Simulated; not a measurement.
# How much light does one layer of MgBr₂ absorb?

A sheet of MgBr₂, a = 3.884 Å in the plane. Its cell was built from a single layer of MnBr₂, with all Mn replaced by Mg. The response was computed with PBE, for independent particles, on a mesh of 18 × 18 × 1 k-points, with Gaussian lines of 0.17 eV full width. The curve is for a free sheet in a vacuum, with light falling on it at a right angle.

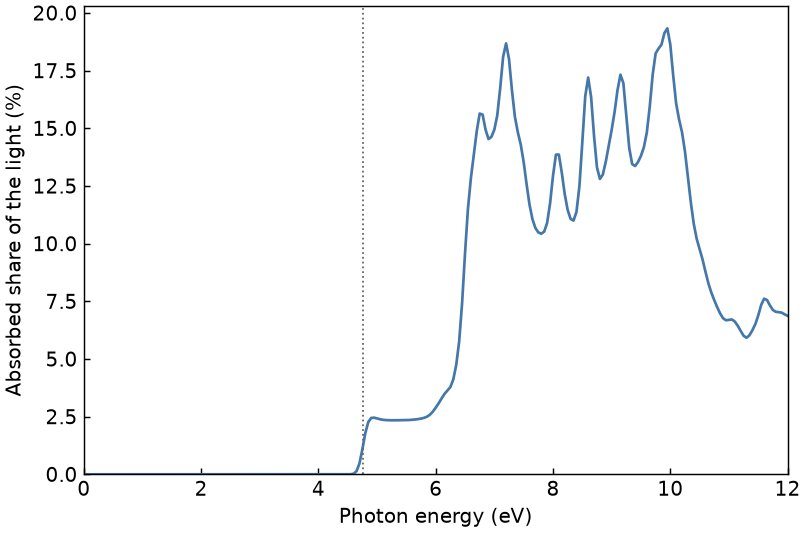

The dotted line marks the smallest vertical gap on the mesh, 4.76 eV. In the range drawn absorption is strongest at 9.9 eV, where the sheet takes up 19.3 % of the light. The first maximum lies at 6.8 eV with 15.7 %.

The attraction between electron and hole, which binds excitons especially strongly in sheets, is left out. Local fields are left out too. PBE as a rule gives too small a gap, which the missing attraction, strong in sheets, offsets in part. Whether the sheet is stable in this form isn't tested.

Run time: 19 s on 4 threads of AMD EPYC 7R13 (Zen 3), shared host (SCF and optical response, PBE, MgBr2, 3 atoms, k-mesh 7×7×1, cutoff 420 eV, dense mesh 18×18×1).
